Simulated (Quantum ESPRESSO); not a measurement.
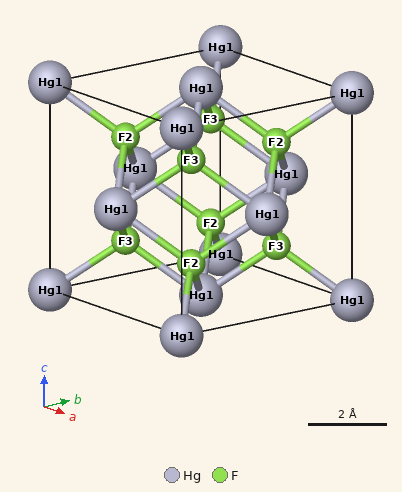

Fig. 1: The structure (ball-and-stick view of the cell 4 times as large as that of the calculation, set on its symmetry axes, seen at an oblique angle; atoms are numbered from 1 in the order of the input). An atom can appear more than once, as a periodic image. Near neighbours in the periodic cell (some may lie outside the picture): Hg has 8 F at 2.40 Å; F has 4 Hg at 2.40 Å.

Band-structure run, with input and output: HgF2

The run: band-structure run of HgF2 (Fm-3m, 3 atoms in the cell). Method and program: Kohn-Sham DFT of a periodic cell, r2SCAN, SG15 PBE 1.2, no spin polarisation (Quantum ESPRESSO 7.5).

The structure derives from an entry of the Crystallography Open Database.

## Input
```
&CONTROL
  calculation = 'scf'
  prefix = 'pwscf'
  outdir = './tmp'
  pseudo_dir = './pseudo'
  tprnfor = .true.
  tstress = .true.
  disk_io = 'low'
/
&SYSTEM
  ibrav = 0
  nat = 3
  ntyp = 2
  ecutwfc = 88
  nbnd = 25
  input_dft = 'r2scan'
  occupations = 'smearing'
  smearing = 'fd'
  degauss = 0.00367493
  nosym = .true.
/
&ELECTRONS
  conv_thr = 1d-08
  electron_maxstep = 120
  mixing_beta = 0.5
/
ATOMIC_SPECIES
Hg   200.5920 Hg_ONCV_PBE-1.2.upf
F     18.9984 F_ONCV_PBE-1.2.upf
CELL_PARAMETERS angstrom
   0.0000000000    2.7700000000    2.7700000000
   2.7700000000    0.0000000000    2.7700000000
   2.7700000000    2.7700000000    0.0000000000
ATOMIC_POSITIONS crystal
Hg     0.0000000000    0.0000000000    0.0000000000
F      0.7500000000    0.7500000000    0.7500000000
F      0.2500000000    0.2500000000    0.2500000000
K_POINTS automatic
6 6 6 0 0 0
```

## File bands.in
```
&CONTROL
  calculation = 'bands'
  prefix = 'pwscf'
  outdir = './tmp'
  pseudo_dir = './pseudo'
  disk_io = 'low'
  verbosity = 'high'
/
&SYSTEM
  ibrav = 0
  nat = 3
  ntyp = 2
  ecutwfc = 88
  nbnd = 25
  input_dft = 'r2scan'
  occupations = 'smearing'
  smearing = 'fd'
  degauss = 0.00367493
  nosym = .true.
/
&ELECTRONS
  conv_thr = 1d-08
  electron_maxstep = 120
  mixing_beta = 0.5
  diago_full_acc = .true.
  startingwfc = 'random'
/
ATOMIC_SPECIES
Hg   200.5920 Hg_ONCV_PBE-1.2.upf
F     18.9984 F_ONCV_PBE-1.2.upf
CELL_PARAMETERS angstrom
   0.0000000000    2.7700000000    2.7700000000
   2.7700000000    0.0000000000    2.7700000000
   2.7700000000    2.7700000000    0.0000000000
ATOMIC_POSITIONS crystal
Hg     0.0000000000    0.0000000000    0.0000000000
F      0.7500000000    0.7500000000    0.7500000000
F      0.2500000000    0.2500000000    0.2500000000
K_POINTS crystal
60
 0.0000000000  0.0000000000  0.0000000000 1
 0.0625000000  0.0000000000  0.0625000000 1
 0.1250000000  0.0000000000  0.1250000000 1
 0.1875000000  0.0000000000  0.1875000000 1
 0.2500000000  0.0000000000  0.2500000000 1
 0.3125000000  0.0000000000  0.3125000000 1
 0.3750000000  0.0000000000  0.3750000000 1
 0.4375000000  0.0000000000  0.4375000000 1
 0.5000000000  0.0000000000  0.5000000000 1
 0.5000000000  0.0625000000  0.5625000000 1
 0.5000000000  0.1250000000  0.6250000000 1
 0.5000000000  0.1875000000  0.6875000000 1
 0.5000000000  0.2500000000  0.7500000000 1
 0.4375000000  0.3125000000  0.7500000000 1
 0.3750000000  0.3750000000  0.7500000000 1
 0.3375000000  0.3375000000  0.6750000000 1
 0.3000000000  0.3000000000  0.6000000000 1
 0.2625000000  0.2625000000  0.5250000000 1
 0.2250000000  0.2250000000  0.4500000000 1
 0.1875000000  0.1875000000  0.3750000000 1
 0.1500000000  0.1500000000  0.3000000000 1
 0.1125000000  0.1125000000  0.2250000000 1
 0.0750000000  0.0750000000  0.1500000000 1
 0.0375000000  0.0375000000  0.0750000000 1
 0.0000000000  0.0000000000  0.0000000000 1
 0.0625000000  0.0625000000  0.0625000000 1
 0.1250000000  0.1250000000  0.1250000000 1
 0.1875000000  0.1875000000  0.1875000000 1
 0.2500000000  0.2500000000  0.2500000000 1
 0.3125000000  0.3125000000  0.3125000000 1
 0.3750000000  0.3750000000  0.3750000000 1
 0.4375000000  0.4375000000  0.4375000000 1
 0.5000000000  0.5000000000  0.5000000000 1
 0.5250000000  0.4500000000  0.5250000000 1
 0.5500000000  0.4000000000  0.5500000000 1
 0.5750000000  0.3500000000  0.5750000000 1
 0.6000000000  0.3000000000  0.6000000000 1
 0.6250000000  0.2500000000  0.6250000000 1
 0.5833333333  0.2500000000  0.6666666667 1
 0.5416666667  0.2500000000  0.7083333333 1
 0.5000000000  0.2500000000  0.7500000000 1
 0.5000000000  0.2857142857  0.7142857143 1
 0.5000000000  0.3214285714  0.6785714286 1
 0.5000000000  0.3571428571  0.6428571429 1
 0.5000000000  0.3928571429  0.6071428571 1
 0.5000000000  0.4285714286  0.5714285714 1
 0.5000000000  0.4642857143  0.5357142857 1
 0.5000000000  0.5000000000  0.5000000000 1
 0.4821428571  0.4821428571  0.5357142857 1
 0.4642857143  0.4642857143  0.5714285714 1
 0.4464285714  0.4464285714  0.6071428571 1
 0.4285714286  0.4285714286  0.6428571429 1
 0.4107142857  0.4107142857  0.6785714286 1
 0.3928571429  0.3928571429  0.7142857143 1
 0.3750000000  0.3750000000  0.7500000000 1
 0.6250000000  0.2500000000  0.6250000000 1
 0.5937500000  0.1875000000  0.5937500000 1
 0.5625000000  0.1250000000  0.5625000000 1
 0.5312500000  0.0625000000  0.5312500000 1
 0.5000000000  0.0000000000  0.5000000000 1
```

Hardware: 2 threads of Intel Xeon (Granite Rapids), 128 GiB of memory available, shared host.

Run as:
```bash
OMP_NUM_THREADS=1 mpirun -n 2 pw.x -nk 2 -in pw.in > pw.out
OMP_NUM_THREADS=1 mpirun -n 2 pw.x -nk 2 -in bands.in > bands.out
```

## What the program printed
```
This program is part of the open-source Quantum ESPRESSO suite
     for quantum simulation of materials; please cite
         "P. Giannozzi et al., J. Phys.:Condens. Matter 21 395502 (2009);
         "P. Giannozzi et al., J. Phys.:Condens. Matter 29 465901 (2017);
         "P. Giannozzi et al., J. Chem. Phys. 152 154105 (2020);
          URL
     in publications or presentations arising from this work. More details at

     IMPORTANT: XC functional enforced from input :
     Exchange-correlation= R2SCAN
                           (   0   0   0   0   0 497 498)
     Any further DFT definition will be discarded
     Please, verify this is what you really want

     K-points division:     npool     =       2
     Subspace diagonalization in iterative solution of the eigenvalue problem:
     a serial algorithm will be used

     G-vector sticks info
     --------------------
     sticks:   dense  smooth     PW     G-vecs:    dense   smooth      PW
     Sum        1333    1333    385                31951    31951    5065

     Using Slab Decomposition

     bravais-lattice index     =            0
     lattice parameter (alat)  =       7.4028  a.u.
     unit-cell volume          =     286.8573 (a.u.)^3
     number of atoms/cell      =            3
     number of atomic types    =            2
     number of electrons       =        34.00
     number of Kohn-Sham states=           25
     kinetic-energy cutoff     =      88.0000  Ry
     charge density cutoff     =     352.0000  Ry
     scf convergence threshold =      1.0E-08
     mixing beta               =       0.5000
     number of iterations used =            8  plain     mixing
     Exchange-correlation= R2SCAN
                           (   0   0   0   0   0 497 498)

     celldm(1)=   7.402759  celldm(2)=   0.000000  celldm(3)=   0.000000
     celldm(4)=   0.000000  celldm(5)=   0.000000  celldm(6)=   0.000000

     crystal axes: (cart. coord. in units of alat)
               a(1) = (   0.000000   0.707107   0.707107 )
               a(2) = (   0.707107   0.000000   0.707107 )
               a(3) = (   0.707107   0.707107   0.000000 )

     reciprocal axes: (cart. coord. in units 2 pi/alat)
               b(1) = ( -0.707107  0.707107  0.707107 )
               b(2) = (  0.707107 -0.707107  0.707107 )
               b(3) = (  0.707107  0.707107 -0.707107 )

     PseudoPot. # 1 for Hg read from file:
     Hg_ONCV_PBE-1.2.upf
     Pseudo is Norm-conserving, Zval = 20.0
     Generated using ONCVPSP code by D. R. Hamann
     Using radial grid of  602 points,  8 beta functions with:
                l(1) =   0
                l(2) =   0
                l(3) =   1
                l(4) =   1
                l(5) =   2
                l(6) =   2
                l(7) =   3
                l(8) =   3

     PseudoPot. # 2 for F  read from file:
     F_ONCV_PBE-1.2.upf
     Pseudo is Norm-conserving, Zval =  7.0
     Generated using ONCVPSP code by D. R. Hamann
     Using radial grid of  602 points,  4 beta functions with:
                l(1) =   0
                l(2) =   0
                l(3) =   1
                l(4) =   1

     atomic species   valence    mass     pseudopotential
     Hg               20.00   200.59200     Hg( 1.00)
     F                 7.00    18.99840     F ( 1.00)

     No symmetry found

   Cartesian axes

     site n.     atom                  positions (alat units)
         1        Hg     tau(   1) = (   0.0000000   0.0000000   0.0000000  )
         2        F      tau(   2) = (   1.0606602   1.0606602   1.0606602  )
         3        F      tau(   3) = (   0.3535534   0.3535534   0.3535534  )

     number of k points=   112  Fermi-Dirac smearing, width (Ry)=  0.0037

     Number of k-points >= 100: set verbosity='high' to print them.

     Dense  grid:    31951 G-vectors     FFT dimensions: (  45,  45,  45)

     WARNING: libxc functional with ID  497 depends
      on external parameters: check the user_guide of
      QE if you need to modify them or to check their
      default values.

     WARNING: libxc functional with ID  498 depends
      on external parameters: check the user_guide of
      QE if you need to modify them or to check their
      default values.

     Initial potential from superposition of free atoms

     starting charge      33.9803, renormalised to      34.0000
     Starting wfcs are random

     Self-consistent Calculation

     iteration #  1     ecut=    88.00 Ry     beta= 0.50
     Davidson diagonalization with overlap
     ethr =  1.00E-02,  avg # of iterations =  8.9

     total energy              =    -405.73335684 Ry
     estimated scf accuracy    <      54.44495077 Ry

     iteration #  2     ecut=    88.00 Ry     beta= 0.50
     Davidson diagonalization with overlap
     ethr =  1.00E-02,  avg # of iterations =  1.0

     total energy              =    -405.87615152 Ry
     estimated scf accuracy    <      11.13895604 Ry

     iteration #  3     ecut=    88.00 Ry     beta= 0.50
     Davidson diagonalization with overlap
     ethr =  1.00E-02,  avg # of iterations =  1.0

     total energy              =    -405.89047084 Ry
     estimated scf accuracy    <       1.06891516 Ry

     iteration #  4     ecut=    88.00 Ry     beta= 0.50
     Davidson diagonalization with overlap
     ethr =  3.14E-03,  avg # of iterations =  1.0

     total energy              =    -405.90006423 Ry
     estimated scf accuracy    <       0.00461483 Ry

     iteration #  5     ecut=    88.00 Ry     beta= 0.50
     Davidson diagonalization with overlap
     ethr =  1.36E-05,  avg # of iterations =  5.7

     total energy              =    -405.90027641 Ry
     estimated scf accuracy    <       0.00049707 Ry

     iteration #  6     ecut=    88.00 Ry     beta= 0.50
     Davidson diagonalization with overlap
     ethr =  1.46E-06,  avg # of iterations =  2.5

     total energy              =    -405.90029205 Ry
     estimated scf accuracy    <       0.00020990 Ry

     iteration #  7     ecut=    88.00 Ry     beta= 0.50
     Davidson diagonalization with overlap
     ethr =  6.17E-07,  avg # of iterations =  1.0

     total energy              =    -405.90029312 Ry
     estimated scf accuracy    <       0.00004647 Ry

     iteration #  8     ecut=    88.00 Ry     beta= 0.50
     Davidson diagonalization with overlap
     ethr =  1.37E-07,  avg # of iterations =  1.0

     total energy              =    -405.90029364 Ry
     estimated scf accuracy    <       0.00000866 Ry

     iteration #  9     ecut=    88.00 Ry     beta= 0.50
     Davidson diagonalization with overlap
     ethr =  2.55E-08,  avg # of iterations =  1.0

     total energy              =    -405.90029368 Ry
     estimated scf accuracy    <       0.00000083 Ry

     iteration # 10     ecut=    88.00 Ry     beta= 0.50
     Davidson diagonalization with overlap
     ethr =  2.46E-09,  avg # of iterations =  1.0

     total energy              =    -405.90029369 Ry
     estimated scf accuracy    <       0.00000007 Ry

     iteration # 11     ecut=    88.00 Ry     beta= 0.50
     Davidson diagonalization with overlap
     ethr =  2.19E-10,  avg # of iterations =  1.0

     total energy              =    -405.90029369 Ry
     estimated scf accuracy    <       0.00000001 Ry

     iteration # 12     ecut=    88.00 Ry     beta= 0.50
     Davidson diagonalization with overlap
     ethr =  3.44E-11,  avg # of iterations =  1.0

     End of self-consistent calculation

     Number of k-points >= 100: set verbosity='high' to print the bands.

     the Fermi energy is     7.1973 ev

!    total energy              =    -405.90029369 Ry
     estimated scf accuracy    <          6.2E-10 Ry
     smearing contrib. (-TS)   =      -0.00000001 Ry
     internal energy E=F+TS    =    -405.90029368 Ry

     The total energy is F=E-TS. E is the sum of the following terms:
     one-electron contribution =    -201.71328118 Ry
     hartree contribution      =     113.22788296 Ry
     xc contribution           =     -46.22215088 Ry
     ewald contribution        =    -271.19274457 Ry

     convergence has been achieved in  12 iterations

     Forces acting on atoms (cartesian axes, Ry/au):

     atom    1 type  1   force =     0.00000020   -0.00000015   -0.00000002
     atom    2 type  2   force =    -0.00000015    0.00000006   -0.00000003
     atom    3 type  2   force =    -0.00000006    0.00000008    0.00000006

     Total force =     0.000000     Total SCF correction =     0.000002
     SCF correction compared to forces is large: reduce conv_thr to get better values

     Computing stress (Cartesian axis) and pressure

          total   stress  (Ry/bohr**3)                   (kbar)     P=        0.82
   0.00000556  -0.00000000  -0.00000000            0.82       -0.00       -0.00
  -0.00000000   0.00000556   0.00000000           -0.00        0.82        0.00
  -0.00000000   0.00000000   0.00000556           -0.00        0.00        0.82

=------------------------------------------------------------------------------=
   JOB DONE.
=------------------------------------------------------------------------------=
```

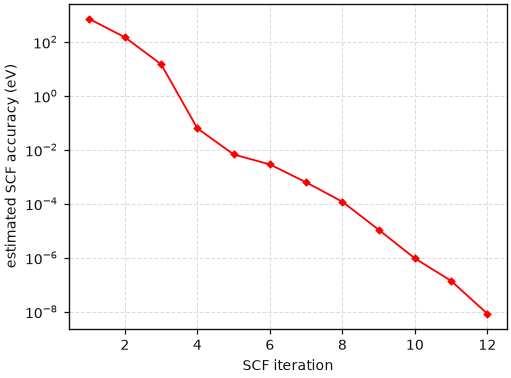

Fig. 2: Convergence of the self-consistent field: estimated SCF accuracy against the iteration. The field takes 12 iterations in all.

## Key numbers

- outcome: converged
- space group (tolerance 0.01 Å): Fm-3m (225)
- electrons treated: 34
- free energy: −5522.5548 eV
- Fermi energy: 7.197 eV
- gap on the k-point mesh: 1.32 eV
- gap on the band path: 1.32 eV
- pressure: 0.08 GPa
- largest force (length of the vector): under 0.001 eV/Å
- wall time: 4.9 min (CPU time 9.6 min)
- peak memory: 0.34 GiB

Further notes kept with the run: potentials made for another functional. Notes on the run: SCF correction compared to forces is large. Points of doubt noted for this run: potentials made for another functional. Spin–orbit coupling is left out, which matters for Hg.
